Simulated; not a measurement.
# Neighbours in Ba₂ZrTiO₆, shell by shell

Ba₂ZrTiO₆, cubic, space group Fm3̄m (No. 225), a = 8.142 Å. The picture shows the structure after relaxing cell and atoms with PBEsol.

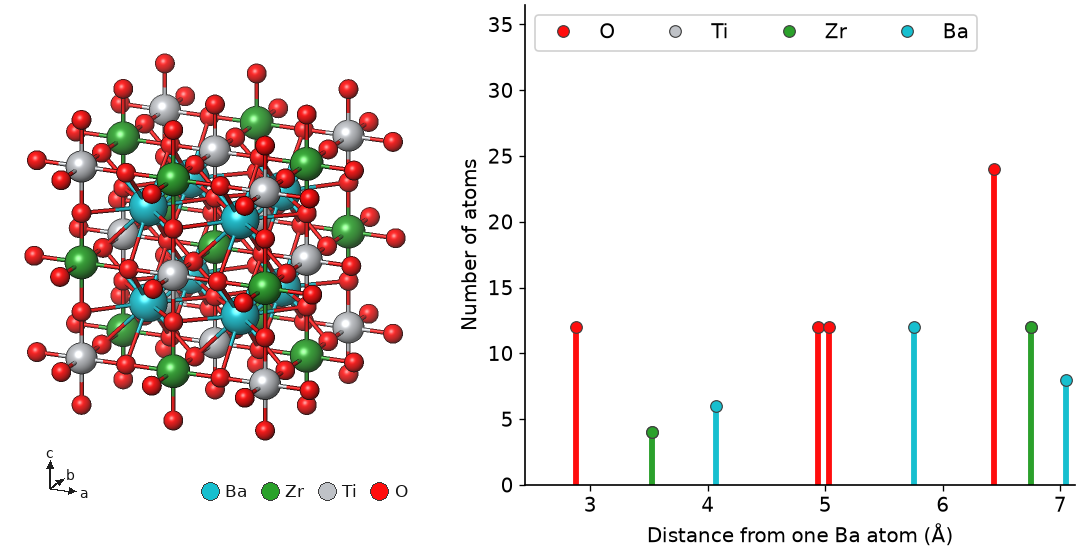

Counting outward from one Ba, the atoms come in shells: 12 O at 2.88 Å, 4 Ti at 3.53 Å, 4 Zr at 3.53 Å and 6 Ba at 4.07 Å. A pair distribution function has its peaks at these distances, each broadened by the atoms' motion. The nearest other Ba atoms lie 4.07 Å away, 1.41 times as far as the first shell.

```
distance (Å)  element  atoms
       2.879        O     12
       3.526       Ti      4
       3.526       Zr      4
       4.071       Ba      6
       4.938        O     12
       5.034        O     12
       5.757       Ba     12
       6.437        O     24
       6.751       Ti     12
       6.751       Zr     12
       7.051       Ba      8
```

The run says nothing on whether this crystal structure is the stable one.

The run (cell relaxation, PBEsol, Ba2ZrTiO6, 10 atoms, k-mesh 6×6×6, cutoff 420 eV) took 55 s on 1 thread of Arm Neoverse V2, shared host.
